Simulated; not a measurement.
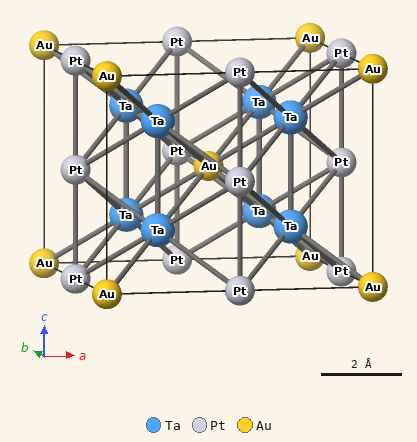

The structure as given in the input (ball-and-stick view of the cell 2 times as large as that of the calculation, set on its symmetry axes, seen slightly off an axis). An atom can appear more than once, as a periodic image. Near neighbours in the periodic cell (some may lie outside the picture): Ta has 2 Au at 2.81 Å, 4 Pt at 2.81 Å and 2 Ta at 2.77 Å; Pt has 2 Pt at 2.77 Å and 8 Ta at 2.81 Å; Au has 8 Ta at 2.81 Å.

# Single-point calculation of Ta4Pt2Au

Ta4Pt2Au (7 atoms in the cell), computed with DFT, PBE, plane waves, PAW, Ueff = 8 eV on Pt d, spin-polarised.

The structure was made by a generator, so it may or may not be a known phase.

## Input file
```yaml
crystal:
  lattice:
    - [-3.4518442376, 3.4518442376, 2.7738268123]
    - [3.4518442376, -3.4518442376, 2.7738268123]
    - [3.4518442376, 3.4518442376, -2.7738268123]
  atoms:
    - { symbol: Ta, position: [0.0, 0.0, 0.5], spin: 0.2 }
    - { symbol: Ta, position: [0.5, 0.0, 0.0], spin: 0.2 }
    - { symbol: Ta, position: [0.0, 0.5, 0.0], spin: 0.2 }
    - { symbol: Ta, position: [0.5, 0.5, 0.5], spin: 0.2 }
    - { symbol: Pt, position: [0.0, 0.5, 0.5], spin: 0.2 }
    - { symbol: Pt, position: [0.5, 0.0, 0.5], spin: 0.2 }
    - { symbol: Au, position: [0.0, 0.0, 0.0], spin: 0.2 }
basis:
  ecutwfc: 420
kpoints:
  mp_grid: { grid: [10, 10, 10] }
hamiltonian:
  xc: pbe
  hubbard: { sites: [{ species: Pt, l: d, u_eff: 8.0 }], double_counting: fll }
scf:
  occupations: { method: gaussian, width: 0.1 }
output:
  forces: true
  eigenvalues: true
  stress: true
magnetization:
  spin_polarized: true
```

Command:
```bash
dft run input.yaml --threads 1 --pin off --max-ram 2560MiB --backend cpu --events-out ev --progress --plain --runs-dir out
```

## The program's output
```
Ta: projections on atomic orbitals take those of the free atom [Kr 4d10 4f14] 5s2 5p6 5d3 6s2, of charge +0.00 (hamiltonian.pseudopotentials.projection_atoms); the dataset's partial waves leave at most 6.0e-5 of an orbital's norm unspanned inside its sphere
Pt: projections on atomic orbitals take those of the free atom [Kr 4d10 4f14] 5s2 5p6 5d9 6s1, of charge +0.00 (hamiltonian.pseudopotentials.projection_atoms); the dataset's partial waves leave at most 9.1e-5 of an orbital's norm unspanned inside its sphere
Au: projections on atomic orbitals take those of the free atom [Kr 4d10 4f14] 5s2 5p6 5d10 6s1, of charge +0.00 (hamiltonian.pseudopotentials.projection_atoms); the dataset's partial waves leave at most 9.9e-5 of an orbital's norm unspanned inside its sphere
Engine: dft, x86_64-unknown-linux-gnu
Pseudopotentials: kind: paw
Pseudopotential: Ta, paw, valence charge 13, recommended cutoff 420 eV (normal), Ta.paw
Pseudopotential: Pt, paw, valence charge 18, recommended cutoff 420 eV (normal), Pt.paw
Pseudopotential: Au, paw, valence charge 19, recommended cutoff 420 eV (normal), Au.paw
Functional definition: PBE
  parameter kappa = 0.804
  parameter beta = 0.06672455060314922
  exchange = pbe_x(kappa = kappa, mu = beta*pi^2/3)
  correlation = pbe_c(beta = beta)
Crystal: 7 atoms, lattice volume = 132.203 Å³
Basis set: ecut = 420 eV, 2581 PW (Γ), exchange–correlation on 80×80×80 points (8 copies of the dense FFT grid, shifted against one another)
Bands: 66, of which v1, the nominal top of the filled ones, is band 54 counted from 1 (53 counted from 0)
Symmetry: 16 space group operations
Space group: I4/mmm (ITA 139), of the structure as read, at distance tolerance 5.1e-5 Å
Magnetic group: BNS 139.531 (UNI 1191), of the structure as read, at distance tolerance 5.1e-5 Å
k-points: 102 of 1000
Non-local potential: Ta, projectors of the file, l = 0: 3, l = 1: 2, l = 2: 2, l = 3: 1
Non-local potential: Pt, projectors of the file, l = 0: 3, l = 1: 2, l = 2: 2, l = 3: 1
Non-local potential: Au, projectors of the file, l = 0: 3, l = 1: 2, l = 2: 2, l = 3: 1
PAW form: soft (Blöchl's): semilocal exchange-correlation on the pseudo side does not see the compensation charge
PAW one-centre angular grid: Ta, 590 points (default); XC on 64 Gauss nodes
PAW one-centre angular grid: Pt, 590 points (default); XC on 64 Gauss nodes
PAW one-centre angular grid: Au, 590 points (default); XC on 64 Gauss nodes
Initial density: superposition of atomic densities (chi_scale 0.1, normalization cell, long waves kept (reshape's long-wave potential 0.00 eV rms))
Starting moments: Σ|m| = 1.4 μB on 7 of 7 sites
Initial wavefunctions: pseudopotential atomic-orbital guess
Functional: x = pbe(κ = 0.804, μ = 0.2195149727645171), c = pbe(β = 0.06672455060314922)
SCF iter   1: F=—  HF=-77927.237830 eV  |F-HF|=—  |Δ(HF+E_count)|=         —  Δρ=1.01e-1 (↑1.01e-1 ↓9.62e-2)  dr2=1.08e2  dr2_m=7.77e-2  M=0.375 μB ∫|m|=0.379 μB  β_m=0.30  ethr=3.10e-3  ⟨swp⟩=5.5  Hψ=43941  notcnv=0
preconditioner: auto → Kerker (q_TF=auto, 2.634 Å⁻¹)  [metal: Δε(μ)=0.001 eV  Ē_g=5.783 eV  σ=0.100 eV  W_gap=0.00  n_scr=46 (ndim 8)  ℏωp=23.1 eV  f_vac=0.003  D(μ)=6.13/eV (n_scr^D=54)]
spin=Collinear: Kerker preconditioning applied to the charge; magnetization (m = ρ↑ − ρ↓) channel mixes plain (no charge-response kernel on spin).
SCF iter   2: F=—  HF=-77917.596252 eV  |F-HF|=—  |Δ(HF+E_count)|=    9.64e0  Δρ=2.63e-2 (↑2.63e-2 ↓2.34e-2)  dr2=3.73e0  dr2_m=4.60e-2  M=0.291 μB ∫|m|=0.294 μB  β_m=0.30  ethr=3.10e-3  ⟨swp⟩=3.2  Hψ=31846  notcnv=1  defer=921
SCF iter   3: F=—  HF=-77917.101733 eV  |F-HF|=—  |Δ(HF+E_count)|=   4.95e-1  Δρ=1.76e-2 (↑1.76e-2 ↓1.63e-2)  dr2=1.65e0  dr2_m=2.65e-2  M=0.228 μB ∫|m|=0.232 μB  β_m=0.30  ethr=3.10e-3  ⟨swp⟩=1.4  Hψ=15706  notcnv=0  defer=884
SCF iter   4: F=—  HF=-77916.774838 eV  |F-HF|=—  |Δ(HF+E_count)|=   3.27e-1  Δρ=7.79e-3 (↑5.33e-3 ↓7.79e-3)  dr2=2.82e-1  dr2_m=1.49e-2  M=0.189 μB ∫|m|=0.192 μB  β_m=0.30  ethr=1.54e-3  ⟨swp⟩=2.4  Hψ=25221  notcnv=0  defer=933
SCF iter   5: F=—  HF=-77916.735871 eV  |F-HF|=—  |Δ(HF+E_count)|=   3.90e-2  Δρ=3.20e-3 (↑3.20e-3 ↓3.05e-3)  dr2=2.19e-2  dr2_m=8.40e-3  M=0.161 μB ∫|m|=0.164 μB  β_m=0.30  ethr=2.63e-4  ⟨swp⟩=2.2  Hψ=27511  notcnv=0  defer=873
SCF iter   6: F=—  HF=-77916.736222 eV  |F-HF|=—  |Δ(HF+E_count)|=   3.51e-4  Δρ=2.62e-3 (↑2.62e-3 ↓2.23e-3)  dr2=1.11e-2  dr2_m=4.91e-3  M=0.133 μB ∫|m|=0.136 μB  β_m=0.30  ethr=2.05e-5  ⟨swp⟩=1.1  Hψ=12675  notcnv=0  defer=873
Mixer restart at iter 6: flushing history
spin-set hold released at iteration 6 (site moments contracting): the magnetisation degrees of freedom join the quasi-Newton model from the next iteration; the mixer history was flushed
SCF iter   7: F=—  HF=-77916.737633 eV  |F-HF|=—  |Δ(HF+E_count)|=   1.41e-3  Δρ=1.94e-3 (↑1.94e-3 ↓1.76e-3)  dr2=7.63e-3  dr2_m=2.91e-3  M=0.110 μB ∫|m|=0.113 μB  β_m=0.65  ethr=1.04e-5  ⟨swp⟩=1.0  Hψ=12555  notcnv=0  defer=873
SCF iter   8: F=—  HF=-77916.739423 eV  |F-HF|=—  |Δ(HF+E_count)|=   1.79e-3  Δρ=3.72e-4 (↑3.72e-4 ↓3.44e-4)  dr2=1.08e-3  dr2_m=7.90e-5  M=0.032 μB ∫|m|=0.034 μB  β_m=0.78  ethr=7.13e-6  ⟨swp⟩=2.0  Hψ=23307  notcnv=0  defer=873
SCF iter   9: F=—  HF=-77916.739353 eV  |F-HF|=—  |Δ(HF+E_count)|=   6.98e-5  Δρ=1.48e-4 (↑1.48e-4 ↓1.22e-4)  dr2=1.85e-4  dr2_m=6.10e-6  M=0.010 μB ∫|m|=0.011 μB  β_m=0.89  ethr=1.01e-6  ⟨swp⟩=2.0  Hψ=15286  notcnv=0  defer=874
SCF iter  10: F=—  HF=-77916.739347 eV  |F-HF|=—  |Δ(HF+E_count)|=   6.48e-6  Δρ=5.48e-5 (↑5.48e-5 ↓4.58e-5)  dr2=2.47e-5  dr2_m=2.85e-7  M=0.001 μB ∫|m|=0.002 μB  β_m=0.94  ethr=1.73e-7  ⟨swp⟩=2.0  Hψ=23452  notcnv=0  defer=874
SCF iter  11: F=—  HF=-77916.739347 eV  |F-HF|=—  |Δ(HF+E_count)|=   9.31e-9  Δρ=2.55e-5 (↑2.35e-5 ↓2.55e-5)  dr2=5.76e-6  dr2_m=1.20e-7  M=-0.000 μB ∫|m|=0.001 μB  β_m=0.97  ethr=2.31e-8  ⟨swp⟩=2.0  Hψ=16814  notcnv=0  defer=874
SCF iter  12: F=—  HF=-77916.739347 eV  |F-HF|=—  |Δ(HF+E_count)|=   4.39e-7  Δρ=9.61e-6 (↑9.61e-6 ↓8.61e-6)  dr2=4.13e-7  dr2_m=2.21e-8  M=-0.001 μB ∫|m|=0.001 μB  β_m=0.99  ethr=5.38e-9  ⟨swp⟩=2.0  Hψ=16933  notcnv=0  defer=874
iter 13 did not close the SCF: its close was put off for a magnetic moment that had not settled (scf_convergence_deferred on its scf_iter line)
SCF iter  13: F=-77916.739347 eV  HF=-77916.739347 eV  |F-HF|=1.68e-8  |Δ(HF+E_count)|=   8.27e-8  Δρ=2.69e-6 (↑2.38e-6 ↓2.69e-6)  dr2=3.35e-8  dr2_m=2.07e-9  M=-0.000 μB ∫|m|=0.000 μB  β_m=0.99  ethr=9.35e-11  ⟨swp⟩=11.4  Hψ=52819  notcnv=0
iter 14 did not close the SCF: its close was put off for a magnetic moment that had not settled (scf_convergence_deferred on its scf_iter line)
SCF iter  14: F=-77916.739347 eV  HF=-77916.739347 eV  |F-HF|=9.31e-10  |Δ(HF+E_count)|=   6.97e-9  Δρ=7.60e-7 (↑7.60e-7 ↓7.34e-7)  dr2=1.19e-9  dr2_m=4.53e-10  M=-0.000 μB ∫|m|=0.000 μB  β_m=1.00  ethr=3.13e-11  ⟨swp⟩=2.0  Hψ=39858  notcnv=0
SCF iter  15: F=-77916.739347 eV  HF=-77916.739347 eV  |F-HF|=4.37e-11  |Δ(HF+E_count)|=   1.86e-9  Δρ=2.04e-7 (↑1.96e-7 ↓2.04e-7)  dr2=6.35e-11  dr2_m=3.81e-11  M=-0.000 μB ∫|m|=0.000 μB  ethr=1.11e-12  ⟨swp⟩=1.0  Hψ=34352  notcnv=0
SCF 1 converged in 15 iterations: F = -77916.739347 eV  dr2 = 6.35e-11
  greatest PAW one-centre occupation: 1.000 electrons in one spin orbital (limit 2), on the Au atom at site 6 (counted from 0), in its partial waves of l = 0
```

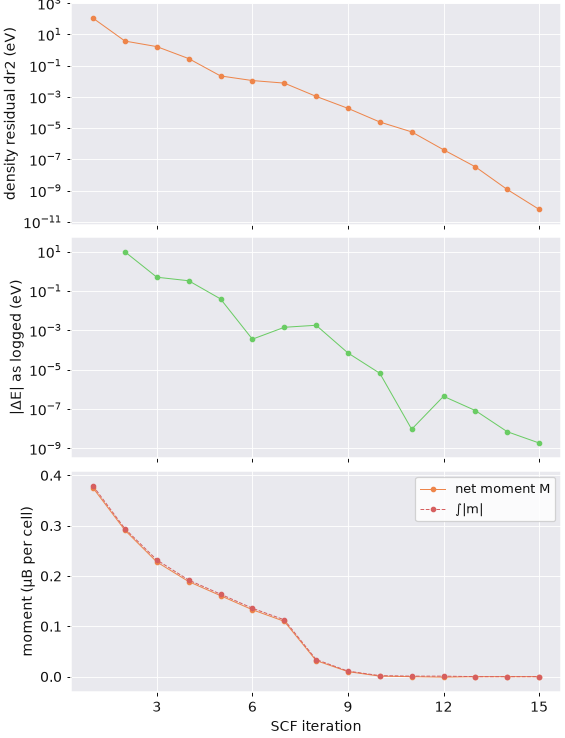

Convergence of the self-consistent field: density residual dr2, size of the energy change and magnetic moment against the SCF iteration. The residual falls at every step. The net moment goes from 0.4 to 0.0 μB per cell, and ∫|m| falls to zero.

```
WARN: the starting moments were not kept: the SCF closed with an absolute magnetisation of 3.2e-5 μB, where they sum to 1.4 μB in size (7 sites). That is at most 0.1 of that sum. Measured as dr2_m measures the in/out step, that magnetisation stands 3.9e-11 eV from none, at or under the dr2_threshold of 1.0e-7 eV: it is no larger than a step whose dr2_m would equal this threshold. The system may hold no moment; this SCF shows only that its start led to no more than that. To try another start: raise the starting moments (crystal.atoms[].spin, magnetization.per_species, magnetization.initial_magnetization, or on a non-collinear deck that types none of these the spinor_matrix: blocks that start its atoms; where the total moment is fixed, keep their sum and leave initial_magnetization as it is; typed ones take the place of any that the run laid by itself, positive ones on a crystal's lanthanoids without a Hubbard term where scf.initial_density.shell_occupations: [] is typed) or, if the notice of its spin-set hold's release reads "site moments contracting" or "site moments show no strong build", lengthen the hold (scf.mixing.spin_hold: { on: { confirm: 4 } }). Each may lead to a state that holds a moment. A second SCF, from the converged charge density, with the starting moments and any scf.initial_density.shell_occupations laid on it anew, would have followed, and was not run: the deck does not ask for one (magnetization.retry_lost_moments is false, the default). To let it run, set magnetization.retry_lost_moments: true and run the deck again, where that key's refused combinations let it; where memory then withholds it, that run's warning says so.
SCF converged after 15 iterations
Magnetization: -0.0000 μB (53.5000 up, 53.5000 down)
Absolute magnetization: 0.0000 μB (∫|ρ↑−ρ↓|, with the PAW one-centre terms)
Spin contamination: 0.0000 ħ² per cell (⟨S²⟩ above its minimum at these occupations)
Per-site moments (μB) at R_I (Å): [(-4.462462991357635e-6, 1.14420356007375), (-4.46246299102312e-6, 1.14420356007375), (-4.4624629913218795e-6, 1.14420356007375), (-4.462462991297871e-6, 1.14420356007375), (3.960770651245405e-7, 1.14420356007375), (3.9607706494984335e-7, 1.14420356007375), (-4.983035597511934e-7, 1.1580266656750007)]
Free energy (F): -77916.739347 eV
Harris-Foulkes:  -77916.739347 eV  (|F-HF|=4.37e-11)
Internal energy: -77916.706521 eV  (E = F + TS)
E sigma→0 (E₀):  -77916.722934 eV
Entropy (-TS):   -0.032827 eV (-4.690 meV/atom)
Fermi energy:    18.239295 eV
--- Per-component energies (eV) ---
  E_band       = -1222.148341
  E_kinetic    = 3349.232846
  E_local      = -8950.625339  (includes V_loc(G=0)·N_el)
  E_nonlocal   = 525.544565
  E_hartree    = 3501.306219
  E_xc         = -1627.022585
  E_vxc        = -1699.247515  (∫ρ·V_xc dr)
  E_hubbard    = 5.984024  (on-site DFT+U / exact-exchange correction)
  E_vhub       = -61.495277  (the Hubbard potential's part of the band-sum identity)
  E_paw        = -62199.031797  (= ΣΔE_a)
  E_vpaw       = -1388.172424  (= ΣTr[D̂ρ^β])
  E_aug_tail   = 0.002348  (compensation charges beyond the density's cutoff)
  E_ewald      = -12522.096802
  E_smearing   = -0.032827  (= −TS)
  E_closure    = -0.000000  (closes the sum)
  Σ components = -77916.739347   (vs F -77916.739347, Δ=0.00e0)
--- Forces (eV/Å), atoms counted from 1 ---
  atom   1  Ta     0.00000000     0.00000000     0.00000000
  atom   2  Ta     0.00000000    -0.00000000     0.00000000
  atom   3  Ta     0.00000000    -0.00000000     0.00000000
  atom   4  Ta     0.00000000     0.00000000     0.00000000
  atom   5  Pt     0.00000000     0.00000000     0.00000000
  atom   6  Pt     0.00000000     0.00000000     0.00000000
  atom   7  Au    -0.00000000     0.00000000     0.00000000
  max |Σ_I F_I| component: 1.51e-28 eV/Å
--- Stress (GPa, compression-positive) ---
        2.907745       0.000000       0.000000
        0.000000       2.907745       0.000000
        0.000000      -0.000000       4.198898
  P = ⅓ Tr σ = 3.3381 GPa (33.381 kbar)
--- Band table (eV; the first three rows and the last of 204) ---
  k-point 0 ↑: bands = ["-88.3981", "-78.5941", "-78.5823", "-50.2220", "-50.2093", "-50.1479", "-50.1479", "-39.8055", "-39.8055", "-39.7755", "-33.0689", "-32.9337", "-32.9337", "-32.9004", "-32.9004", "-32.8047", "-16.9906", "-16.9906", "-16.8285", "-16.8285", "-16.7492", "-16.6992", "-16.6992", "-16.6788", "-16.6293", "-16.5628", "-15.9891", "-15.9753", "9.3052", "10.4022", "10.5100", "10.5100", "10.9104", "10.9259", "11.7951", "11.9479", "12.0567", "12.3045", "12.3961", "12.3961", "12.8680", "13.8111", "13.8111", "14.2203", "14.3701", "16.5673", "16.5901", "17.3702", "17.9367", "17.9919", "17.9919", "18.8896", "19.1163", "19.2741", "19.2741", "19.4896", "19.8581", "20.2407", "20.2407", "20.9012", "21.2006", "21.3276", "21.3276", "21.5433", "22.1617", "22.1617"]
  k-point 1 ↑: bands = ["-88.3981", "-78.5941", "-78.5824", "-50.2211", "-50.2090", "-50.1480", "-50.1464", "-39.8055", "-39.8054", "-39.7755", "-33.0688", "-32.9337", "-32.9334", "-32.9004", "-32.9004", "-32.8047", "-16.9932", "-16.9908", "-16.8278", "-16.8268", "-16.7466", "-16.7044", "-16.7016", "-16.6782", "-16.6325", "-16.5675", "-15.9890", "-15.9759", "9.3935", "10.4259", "10.5241", "10.5734", "10.9632", "10.9687", "11.8413", "11.9707", "12.0977", "12.3234", "12.3972", "12.4389", "12.8908", "13.8102", "13.8381", "14.1139", "14.2982", "16.4463", "16.5650", "17.3367", "17.8238", "17.8520", "17.9754", "18.8423", "18.8649", "19.0369", "19.0595", "19.3343", "19.6172", "19.6752", "20.3534", "21.2721", "21.2934", "21.3320", "21.5358", "21.5938", "22.1731", "22.1803"]
  k-point 2 ↑: bands = ["-88.3980", "-78.5942", "-78.5828", "-50.2190", "-50.2083", "-50.1483", "-50.1427", "-39.8057", "-39.8052", "-39.7754", "-33.0685", "-32.9337", "-32.9326", "-32.9003", "-32.9003", "-32.8047", "-17.0000", "-16.9916", "-16.8255", "-16.8220", "-16.7388", "-16.7186", "-16.7082", "-16.6761", "-16.6417", "-16.5803", "-15.9888", "-15.9776", "9.6432", "10.4915", "10.5608", "10.7552", "11.0797", "11.1159", "11.9799", "11.9956", "12.2546", "12.3816", "12.3971", "12.5597", "12.9504", "13.8077", "13.8359", "13.9106", "14.0877", "16.0554", "16.5302", "17.2373", "17.5315", "17.5989", "17.9008", "18.2481", "18.3429", "18.4311", "18.7271", "19.1093", "19.3694", "19.4146", "19.9322", "21.1310", "21.3659", "21.6512", "21.7312", "22.1206", "22.1820", "22.2198"]
  k-point 101 ↓: bands = ["-88.3993", "-78.5950", "-78.5854", "-50.2051", "-50.2051", "-50.1376", "-50.1299", "-39.8045", "-39.8045", "-39.7749", "-33.0663", "-32.9304", "-32.9304", "-32.8996", "-32.8996", "-32.8047", "-17.0281", "-17.0111", "-16.8903", "-16.8218", "-16.7412", "-16.7412", "-16.7395", "-16.7082", "-16.6161", "-16.6161", "-15.9880", "-15.9880", "10.7110", "11.3404", "11.4177", "11.4177", "12.1125", "12.6034", "12.7022", "12.7388", "13.0205", "13.0205", "13.1090", "13.1090", "13.2786", "13.3027", "13.7531", "14.1350", "14.1350", "14.6146", "15.0981", "15.3715", "15.3715", "15.4951", "16.0504", "16.0504", "16.6502", "17.3286", "17.3286", "17.3419", "18.0893", "18.0893", "19.7888", "20.2819", "20.8055", "20.9544", "21.2009", "21.2009", "21.7570", "21.9031"]
Occupation matrices written to [file]
```

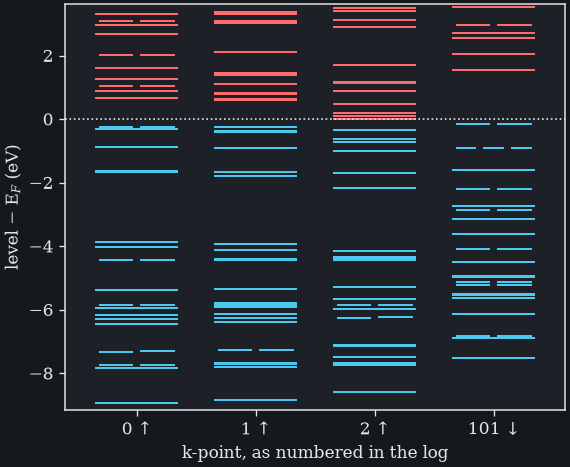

Kohn–Sham levels near the Fermi level (dotted) at the few k-points that the log prints; levels within 0.02 eV of each other stand side by side. The system is metallic on the full mesh.

## Summary

| quantity | value |
| --- | --- |
| outcome | converged |
| space group (tolerance 0.01 Å) | I4/mmm (139) |
| electrons treated | 107 |
| free energy | −77916.7393 eV |
| Fermi energy | 18.239 eV |
| gap on the k-point mesh | none (metallic) |
| net moment of the cell | 0.00 μB |
| integrated absolute moment | 0.00 μB |
| pressure | 3.34 GPa |
| largest force (length of the vector) | under 0.001 eV/Å |
| hardware | 1 thread of Intel Xeon (Sapphire Rapids), 16 GiB of memory available, shared host |
| wall time | 3.4 min |
| peak memory | 1.8 GiB |

## Remarks

Settings chosen away from the usual ones: magnetization set to {"spin_polarized": true}; hamiltonian.hubbard set to {"sites": [{"species": "Pt", "l": "d", "u_eff": 8.0}], "double_counting": "fll"}. Warnings of the run: some starting moments were not kept. Spin–orbit coupling is left out, which matters for Au, Pt and Ta.
